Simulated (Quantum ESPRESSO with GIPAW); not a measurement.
**Solid-state NMR of RbPO3 by GIPAW**

Aim: the magnetic shielding of every site in RbPO3.

Calculated with Quantum ESPRESSO with GIPAW 8.0dev (patched build); DFT, PBEsol, plane-wave PAW (pslibrary 1.0.0 recipes), scalar-relativistic, GIPAW; a patched development version of the program.

### Step 1. The starting structure

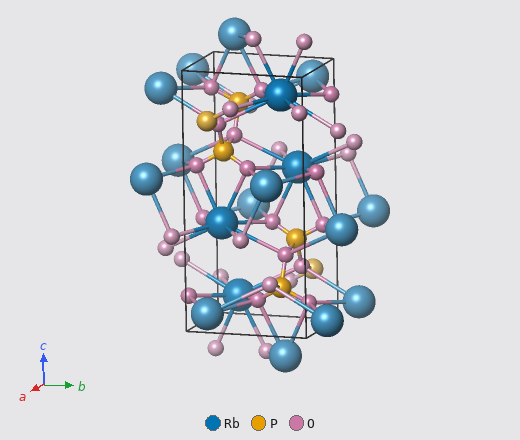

Start, viewed slightly off an axis; rubidium blue, phosphorus orange, oxygen pink. Some periodic images of atoms are drawn too.

The cell is a computed entry of the Materials Project; it need not be the form that is stable at ambient conditions.

This structure had its atoms relaxed beforehand (DFT, PBEsol, plane-wave PAW (pslibrary 1.0.0 recipes), Quantum ESPRESSO with GIPAW), starting from the database entry, since shieldings follow bond lengths closely.

### Step 2. The SCF step

First the ground state. The response equations take the occupied wavefunctions as exact, so conv_thr is set much tighter than for an energy. No empty states are asked for: the response is solved without them. The mesh has a spacing of 0.35 Å⁻¹ at most. The PAW files were made with ld1.x from the pslibrary 1.0.0 recipes, with GIPAW reconstruction switched on.

scf.in

```
&control
  calculation = 'scf'
  prefix = 'x'
  outdir = './tmp/'
  pseudo_dir = './'
/
&system
  ibrav = 0
  nat = 20
  ntyp = 3
  ecutwfc = 55
  ecutrho = 330
  nbnd = 64
/
&electrons
  conv_thr = 1.0d-10
  mixing_beta = 0.7
  electron_maxstep = 100
/
ATOMIC_SPECIES
  Rb 85.468 Rb.pbesol-spn-kjpaw_psl.1.0.0-gipaw.UPF
  P 30.974 P.pbesol-n-kjpaw_psl.1.0.0-gipaw.UPF
  O 15.999 O.pbesol-n-kjpaw_psl.1.0.0-gipaw.UPF
CELL_PARAMETERS angstrom
  4.51776972 0.00000000 0.00000000
  0.00000000 6.09760948 0.00000000
  0.00000000 0.00000000 12.75847234
ATOMIC_POSITIONS crystal
  Rb 0.27165707 0.25000000 0.09373734
  Rb 0.77165707 0.25000000 0.40626266
  Rb 0.72834293 0.75000000 0.90626266
  Rb 0.22834293 0.75000000 0.59373734
  P 0.82250862 0.75000000 0.17425430
  P 0.32250862 0.75000000 0.32574570
  P 0.17749138 0.25000000 0.82574570
  P 0.67749138 0.25000000 0.67425430
  O 0.73545022 0.46231660 0.61854679
  O 0.23545022 0.03768340 0.88145321
  O 0.26454978 0.96231660 0.38145321
  O 0.76454978 0.53768340 0.11854679
  O 0.23545022 0.46231660 0.88145321
  O 0.73545022 0.03768340 0.61854679
  O 0.76454978 0.96231660 0.11854679
  O 0.26454978 0.53768340 0.38145321
  O 0.16854022 0.75000000 0.21065665
  O 0.66854022 0.75000000 0.28934335
  O 0.83145978 0.25000000 0.78934335
  O 0.33145978 0.25000000 0.71065665
K_POINTS automatic
  4 3 2 1 1 1
```

Run with:

```sh
$ mpirun -np 4 pw.x -nk 4 -in scf.in > scf.out
```

Log:

```text
using ibrav=0 with symmetry is DISCOURAGED, use correct ibrav instead

     bravais-lattice index     =            0
     lattice parameter (alat)  =       8.5373  a.u.
     unit-cell volume          =    2371.8050 (a.u.)^3
     number of atoms/cell      =           20
     number of atomic types    =            3
     number of electrons       =       128.00
     number of Kohn-Sham states=           64
     kinetic-energy cutoff     =      55.0000  Ry
     charge density cutoff     =     330.0000  Ry
     scf convergence threshold =      1.0E-10
     mixing beta               =       0.7000
     number of iterations used =            8  plain     mixing
     Exchange-correlation= SLA-PW-PSX-PSC
                           (   1   4  10   8   0   0   0)
[...]
Rb                9.00    85.46800     Rb( 1.00)
     P                 5.00    30.97400     P ( 1.00)
     O                 6.00    15.99900     O ( 1.00)

      8 Sym. Ops., with inversion, found ( 6 have fractional translation)
[...]
number of k points=     4
[...]
Dense  grid:   240293 G-vectors     FFT dimensions: (  50,  72, 144)

     Smooth grid:   130667 G-vectors     FFT dimensions: (  48,  60, 120)

     Check: negative core charge=   -0.000003

     Initial potential from superposition of free atoms

     starting charge     127.9110, renormalised to     128.0000
     Starting wfcs are   96 randomized atomic wfcs

     Self-consistent Calculation

     iteration #  1     ecut=    55.00 Ry     beta= 0.70
     Davidson diagonalization with overlap
     ethr =  1.00E-02,  avg # of iterations =  2.0

     total energy              =   -1652.77532840 Ry
     estimated scf accuracy    <       6.51226410 Ry

     iteration #  2     ecut=    55.00 Ry     beta= 0.70
     Davidson diagonalization with overlap
     ethr =  5.09E-03,  avg # of iterations =  9.2

     total energy              =   -1655.98561211 Ry
     estimated scf accuracy    <       8.94945577 Ry

     iteration #  3     ecut=    55.00 Ry     beta= 0.70
     Davidson diagonalization with overlap
     ethr =  5.09E-03,  avg # of iterations =  2.0

     total energy              =   -1655.45763605 Ry
     estimated scf accuracy    <       2.66161147 Ry

[...]
total energy              =   -1657.58245340 Ry
[...]
iteration # 34     ecut=    55.00 Ry     beta= 0.70
     Davidson diagonalization with overlap
     ethr =  6.27E-13,  avg # of iterations =  7.0

     total energy              =   -1657.58245340 Ry
     estimated scf accuracy    <          1.3E-09 Ry

     iteration # 35     ecut=    55.00 Ry     beta= 0.70
     Davidson diagonalization with overlap
     ethr =  6.27E-13,  avg # of iterations =  5.8

     End of self-consistent calculation
     [one-electron energies left out]

!    total energy              =   -1657.58245340 Ry
     total all-electron energy =    -28369.142007 Ry
     estimated scf accuracy    <          9.6E-11 Ry

     The total energy is the sum of the following terms:
     one-electron contribution =    -313.56727986 Ry
     hartree contribution      =     222.82614697 Ry
     xc contribution           =    -184.44391212 Ry
     ewald contribution        =    -395.29285594 Ry
     one-center paw contrib.   =    -987.10455245 Ry

     convergence has been achieved in  35 iterations
[...]
JOB DONE.
```

Wall time 3.1 min (4 MPI ranks of Arm Neoverse V2, shared host); peak memory 1.8 GiB.

It converged in 35 cycles to an estimated accuracy of 1e-10 Ry, on 4 irreducible k-points.

### Step 3. Magnetic response

A uniform field breaks periodicity, so gipaw.x applies it as a wave of small q and takes the limit. It solves for the first-order states, builds the induced current and gets the field at each nucleus by Biot–Savart; the PAW spheres add what the smooth waves miss near the nuclei. pawproj makes the reconstruction use the PAW data sets' own projectors.

nmr.in

```
&inputgipaw
  job = 'nmr'
  prefix = 'x'
  tmp_dir = './tmp/'
  restart_mode = 'from_scratch'
  verbosity = 'low'
  q_gipaw = 0.01
  spline_ps = .true.
  conv_threshold = 1.0d-11
  use_nmr_macroscopic_shape = .false.
  pawproj(1) = .true.
  pawproj(2) = .true.
  pawproj(3) = .true.
/
```

Run with:

```sh
$ mpirun -np 4 gipaw.x -in nmr.in > nmr.out
```

Log:

```text
[banner, memory and clock lines left out]
[a note of our patched build left out]

     Parallelizing q-star over 1 images

     IMPORTANT: XC functional enforced from input :
     Exchange-correlation= PBESOL
                           (   1   4  10   8   0   0   0)
     Any further DFT definition will be discarded
     Please, verify this is what you really want

     Check: negative core charge=   -0.000003
[...]
projs nearly linearly dependent: l=0  n1,n2= 1, 2  s=  0.99580793
[...]
alpha_pv=     47.2150 eV

     spline_ps is .false., expect some extrapolation errors

     q-space interpolation up to    66.00 Rydberg

     GIPAW job: nmr
     NMR macroscopic correction: no
[...]
Computing the magnetic susceptibility     isolve=0    ethr=  0.1000E-10
     Starting from scratch
     k-point #    1 of     4      pool #  1    cpu time:       2.1
[...]
End of magnetic susceptibility calculation

     f-sum rule (1st term):
          -127.9108          0.0000          0.0000
             0.0000       -127.8793          0.0000
             0.0000          0.0000       -127.9137

     f-sum rule (2nd term):
            -2.4069          0.0000          0.0000
             0.0000         -2.4386          0.0000
             0.0000          0.0000         -2.4095

     f-sum rule (should be  -130.3180):
          -130.3177          0.0000          0.0000
             0.0000       -130.3178          0.0000
             0.0000          0.0000       -130.3232

[... susceptibilities left out ...]
     Contributions to the NMR chemical shifts: -------------------------------

     Macroscopic shape contribution in ppm:                    0.00
             0.0000          0.0000          0.0000
             0.0000          0.0000          0.0000
             0.0000          0.0000          0.0000

     Core contribution in ppm:

     Atom  1  Rb  pos: (  0.271657  0.337424  0.264720)  core sigma:        3326.77
     Atom  2  Rb  pos: (  0.771657  0.337424  1.147312)  core sigma:        3326.77
     Atom  3  Rb  pos: (  0.728343  1.012271  2.559344)  core sigma:        3326.77
     Atom  4  Rb  pos: (  0.228343  1.012271  1.676752)  core sigma:        3326.77
     Atom  5  P   pos: (  0.822509  1.012271  0.492105)  core sigma:         907.87
     Atom  6  P   pos: (  0.322509  1.012271  0.919927)  core sigma:         907.87
     Atom  7  P   pos: (  0.177491  0.337424  2.331959)  core sigma:         907.87
     Atom  8  P   pos: (  0.677491  0.337424  1.904138)  core sigma:         907.87
     Atom  9  O   pos: (  0.735450  0.623986  1.746816)  core sigma:         270.50
     Atom 10  O   pos: (  0.235450  0.050861  2.489281)  core sigma:         270.50
     Atom 11  O   pos: (  0.264550  1.298834  1.077248)  core sigma:         270.50
     Atom 12  O   pos: (  0.764550  0.725708  0.334784)  core sigma:         270.50
     Atom 13  O   pos: (  0.235450  0.623986  2.489281)  core sigma:         270.50
     Atom 14  O   pos: (  0.735450  0.050861  1.746816)  core sigma:         270.50
     Atom 15  O   pos: (  0.764550  1.298834  0.334784)  core sigma:         270.50
     Atom 16  O   pos: (  0.264550  0.725708  1.077248)  core sigma:         270.50
     Atom 17  O   pos: (  0.168540  1.012271  0.594908)  core sigma:         270.50
     Atom 18  O   pos: (  0.668540  1.012271  0.817124)  core sigma:         270.50
     Atom 19  O   pos: (  0.831460  0.337424  2.229156)  core sigma:         270.50
     Atom 20  O   pos: (  0.331460  0.337424  2.006940)  core sigma:         270.50

     Bare contribution in ppm:

     Atom  1  Rb  pos: (  0.271657  0.337424  0.264720)  bare sigma:         110.33
[...]
Atom  2  Rb  pos: (  0.771657  0.337424  1.147312)  bare sigma:         110.33
[...]
Atom  3  Rb  pos: (  0.728343  1.012271  2.559344)  bare sigma:         110.33
[...]
Atom  4  Rb  pos: (  0.228343  1.012271  1.676752)  bare sigma:         110.33
[...]
Atom  5  P   pos: (  0.822509  1.012271  0.492105)  bare sigma:         -39.59
[...]
Atom  6  P   pos: (  0.322509  1.012271  0.919927)  bare sigma:         -39.59
[...]
Atom  7  P   pos: (  0.177491  0.337424  2.331959)  bare sigma:         -39.59
[...]
Atom  8  P   pos: (  0.677491  0.337424  1.904138)  bare sigma:         -39.59
[...]
Atom  9  O   pos: (  0.735450  0.623986  1.746816)  bare sigma:          34.44
[...]
Atom 10  O   pos: (  0.235450  0.050861  2.489281)  bare sigma:          34.44
[...]
Atom 11  O   pos: (  0.264550  1.298834  1.077248)  bare sigma:          34.44
[...]
Atom 12  O   pos: (  0.764550  0.725708  0.334784)  bare sigma:          34.44
[...]
Atom 13  O   pos: (  0.235450  0.623986  2.489281)  bare sigma:          34.44
[...]
Atom 14  O   pos: (  0.735450  0.050861  1.746816)  bare sigma:          34.44
[...]
Atom 15  O   pos: (  0.764550  1.298834  0.334784)  bare sigma:          34.44
[...]
Atom 13  O   pos: (  0.235450  0.623986  2.489281)  para_oo sigma:          -4.24
[...]
Atom 14  O   pos: (  0.735450  0.050861  1.746816)  para_oo sigma:          -4.24
[...]
Atom 15  O   pos: (  0.764550  1.298834  0.334784)  para_oo sigma:          -4.24
[...]
Atom 16  O   pos: (  0.264550  0.725708  1.077248)  para_oo sigma:          -4.24
[...]
Atom 17  O   pos: (  0.168540  1.012271  0.594908)  para_oo sigma:          -3.33
[...]
Atom 18  O   pos: (  0.668540  1.012271  0.817124)  para_oo sigma:          -3.33
[...]
Atom 19  O   pos: (  0.831460  0.337424  2.229156)  para_oo sigma:          -3.33
[...]
Atom 20  O   pos: (  0.331460  0.337424  2.006940)  para_oo sigma:          -3.33
[...]
Paramagnetic US L_R Q_R contribution in ppm:

     Atom  1  Rb  pos: (  0.271657  0.337424  0.264720)  para_lq sigma:         725.86
[...]
Atom  2  Rb  pos: (  0.771657  0.337424  1.147312)  para_lq sigma:         725.86
[...]
Atom  3  Rb  pos: (  0.728343  1.012271  2.559344)  para_lq sigma:         725.86
[...]
Atom  4  Rb  pos: (  0.228343  1.012271  1.676752)  para_lq sigma:         725.86
[...]
Atom  5  P   pos: (  0.822509  1.012271  0.492105)  para_lq sigma:          26.06
[...]
Atom  6  P   pos: (  0.322509  1.012271  0.919927)  para_lq sigma:          26.06
[...]
Atom  7  P   pos: (  0.177491  0.337424  2.331959)  para_lq sigma:          26.06
[...]
Atom  8  P   pos: (  0.677491  0.337424  1.904138)  para_lq sigma:          26.06
[...]
Atom  9  O   pos: (  0.735450  0.623986  1.746816)  para_lq sigma:        -208.79
[...]
Atom 10  O   pos: (  0.235450  0.050861  2.489281)  para_lq sigma:        -208.79
[...]
Atom 11  O   pos: (  0.264550  1.298834  1.077248)  para_lq sigma:        -208.79
[...]
Atom 12  O   pos: (  0.764550  0.725708  0.334784)  para_lq sigma:        -208.79
[...]
Atom 13  O   pos: (  0.235450  0.623986  2.489281)  para_lq sigma:        -208.79
[...]
Atom 14  O   pos: (  0.735450  0.050861  1.746816)  para_lq sigma:        -208.79
[...]
Atom 15  O   pos: (  0.764550  1.298834  0.334784)  para_lq sigma:        -208.79
[...]
Atom 16  O   pos: (  0.264550  0.725708  1.077248)  para_lq sigma:        -208.79
[...]
Atom 17  O   pos: (  0.168540  1.012271  0.594908)  para_lq sigma:        -207.81
[...]
Atom 18  O   pos: (  0.668540  1.012271  0.817124)  para_lq sigma:        -207.81
[...]
Atom 19  O   pos: (  0.831460  0.337424  2.229156)  para_lq sigma:        -207.81
[...]
Atom 20  O   pos: (  0.331460  0.337424  2.006940)  para_lq sigma:        -207.81
[...]
Total NMR chemical shifts in ppm: ---------------------------------------
     (adopting the Simpson convention for anisotropy and asymmetry)-----------

     Atom  1  Rb  pos: (  0.271657  0.337424  0.264720)  Total sigma:        3136.24
          3172.0777          0.0000          4.0288
             0.0000       3123.3776         -0.0000
             2.3880         -0.0000       3113.2628

     Rb      1    anisotropy:     54.02    eta:    0.2857
[...]
Atom  2  Rb  pos: (  0.771657  0.337424  1.147312)  Total sigma:        3136.24
[... its tensor is left out ...]
     Atom  3  Rb  pos: (  0.728343  1.012271  2.559344)  Total sigma:        3136.24
[... its tensor is left out ...]
     Atom  4  Rb  pos: (  0.228343  1.012271  1.676752)  Total sigma:        3136.24
[... its tensor is left out ...]
     Atom  5  P   pos: (  0.822509  1.012271  0.492105)  Total sigma:         295.85
           185.9106          0.0000          3.4271
             0.0000        478.9582          0.0000
            33.2539          0.0000        222.6764

     P       5    anisotropy:    274.66    eta:    0.2836
[...]
Atom  6  P   pos: (  0.322509  1.012271  0.919927)  Total sigma:         295.85
[... its tensor is left out ...]
     Atom  7  P   pos: (  0.177491  0.337424  2.331959)  Total sigma:         295.85
[... its tensor is left out ...]
     Atom  8  P   pos: (  0.677491  0.337424  1.904138)  Total sigma:         295.85
[... its tensor is left out ...]
     Atom  9  O   pos: (  0.735450  0.623986  1.746816)  Total sigma:         122.46
           109.5902         10.5324         -1.2593
            15.3036        161.1938        -23.9789
            -1.0486        -15.9120         96.5969

     O       9    anisotropy:     70.66    eta:    0.3532
[...]
Atom 10  O   pos: (  0.235450  0.050861  2.489281)  Total sigma:         122.46
[... its tensor is left out ...]
     Atom 11  O   pos: (  0.264550  1.298834  1.077248)  Total sigma:         122.46
[... its tensor is left out ...]
     Atom 12  O   pos: (  0.764550  0.725708  0.334784)  Total sigma:         122.46
[... its tensor is left out ...]
     Atom 13  O   pos: (  0.235450  0.623986  2.489281)  Total sigma:         122.46
[... its tensor is left out ...]
     Atom 14  O   pos: (  0.735450  0.050861  1.746816)  Total sigma:         122.46
[... its tensor is left out ...]
     Atom 15  O   pos: (  0.764550  1.298834  0.334784)  Total sigma:         122.46
[... its tensor is left out ...]
     Atom 16  O   pos: (  0.264550  0.725708  1.077248)  Total sigma:         122.46
[... its tensor is left out ...]
     Atom 17  O   pos: (  0.168540  1.012271  0.594908)  Total sigma:         110.17
           133.8195          0.0000         50.4466
            -0.0000         65.2539         -0.0000
            49.4198          0.0000        131.4272

     O      17    anisotropy:    108.61    eta:    0.2406
[...]
Atom 18  O   pos: (  0.668540  1.012271  0.817124)  Total sigma:         110.17
[... its tensor is left out ...]
     Atom 19  O   pos: (  0.831460  0.337424  2.229156)  Total sigma:         110.17
[... its tensor is left out ...]
     Atom 20  O   pos: (  0.331460  0.337424  2.006940)  Total sigma:         110.17
[... its tensor is left out ...]
```

Run time: 17 min. Hardware: 4 MPI ranks; peak memory 1.2 GiB.

The f-sum rule is met to 0.0052 of 130.3 (0.004 %). Converged shieldings require that this miss be small, but a small miss does not prove them.

From the symmetric part of each tensor, with principal values σ11 ≤ σ22 ≤ σ33: σ_iso is their mean, the span is σ33 − σ11 and the skew 3(σ_iso − σ22)/span. (gipaw.x prints an anisotropy in another convention.)

```tsv
site	atom no.	atoms in cell	σ_iso (ppm)	span (ppm)	skew
Rb	1	4	3136	59	0.65
P	5	4	295.8	300.6	0.65
O(1)	9	8	122.5	79.0	0.58
O(2)	17	4	110.2	117.3	0.70
```

The macroscopic shape term is switched off. For a spherical sample the valence susceptibility of this run would add about 8 ppm to every site, a rough estimate, since the susceptibility converges slowly and lacks part of the PAW terms. Differences within the crystal don't depend on it, but shieldings of different compounds can't be compared to better than a few ppm without it.

In this run the largest span is that of P (site symmetry m), with principal values 178.3, 230.3 and 479.0 ppm.

17O and 87Rb also have a quadrupolar coupling here. It is not given: on PAW files the efg job of this gipaw.x leaves out the augmentation charge of neighbouring atoms and can miss by tens of per cent.

### Step 4. NMR parameters by site

Spectra are read against a reference compound, and shifts rise as shieldings fall. A slope other than one corrects for the functional's tendency to overstate or understate differences of shielding.

Shifts follow from reference lines fitted to measured solids with this functional and these files. 31P: δ = (270.1 − σ) / 1.143, zero at H3PO4 85%, fitted to 5 measured values, from AlPO4, BPO4, CsH2PO4, Li3PO4 and NH4H2PO4, with a scatter of 0.84 ppm r.m.s., on σ without the shape term. Kinds of site that fitted badly were split off after the misses were seen, so the scatter is that of the points kept.

Covalently bonded atoms count as neighbours within 1.18 times the sum of their radii. Otherwise a cation's neighbours lie within 1.2 times its shortest bond (1.3 for large cations, each anion's radius taken off where they differ), and an anion's are the cations that count it.

```tsv
site	atom no.	atoms in cell	surroundings	bonds (Å)	δ_iso (ppm)
Rb	1	4	RbO8	2.85 to 3.43	-
P	5	4	PO4, Q2	1.50 to 1.63	-22.5
O(1)	9	8	non-bridging on P; 4 neighbours	1.50 to 3.01	-
O(2)	17	4	bridging P-O-P, 132°; 4 neighbours	1.62 to 3.43	-
```

By surroundings the O shieldings are bridging P-O-P: 110.2; non-bridging on P: 122.5 ppm.

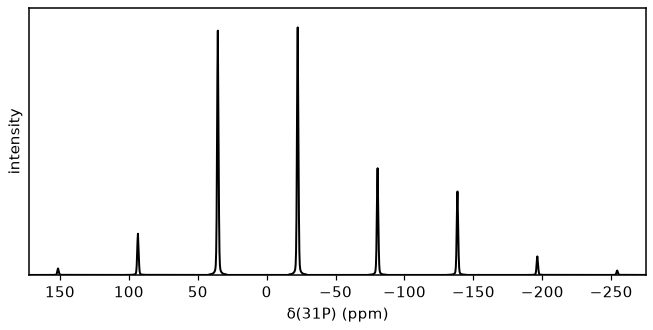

Simulated spectrum: 31P MAS at 20 kHz, 20 T (345.0 MHz), lines broadened by 1.2 ppm; rigid lattice, with dipolar and J couplings left out. Lines over 1.5 % of the strongest (ppm: area): 151.4: 0.03, 93.4: 0.17, 35.4: 0.99, -22.5: 1.00, -80.5: 0.43, -138.5: 0.34, -196.4: 0.07, -254.4: 0.02. Spinning sidebands lie 58.0 ppm apart.

### Step 5. What came out

```json
{
 "31P shift": "-22.5 ppm",
 "17O shielding without shape term": "110.2, 122.5 ppm",
 "87Rb shielding without shape term": "3136 ppm"
}
```

31P has one site (PO4, Q2), with isotropic shift -22.5 ppm. No sound run at another cutoff or mesh is at hand, so convergence rests on the f-sum rule and on experience with these files. The scalar-relativistic files are used with non-relativistic response operators, which weighs most on the heavy atoms' own shieldings. This build of gipaw.x prints that it is not audited and that its numbers are no references by themselves. It also reports spline_ps as false although the input sets it; why was not traced.

[Banner, clock, file and message-heading lines were taken out of the pw.x and gipaw.x logs.]

[Logs are printed without paths, hosts, clocks, repeated set-up lines and the standing remarks that a program may print on its own settings, such as how far it seeks lower states.]

[Hosts, paths, dates, database ids (printed as entryN), source tags and the programs' standing remarks are cut or masked in the printed files.]

[Where no reference line passes its bar on scatter, no shift is given, so a measured shift of this compound may stand uncompared.]
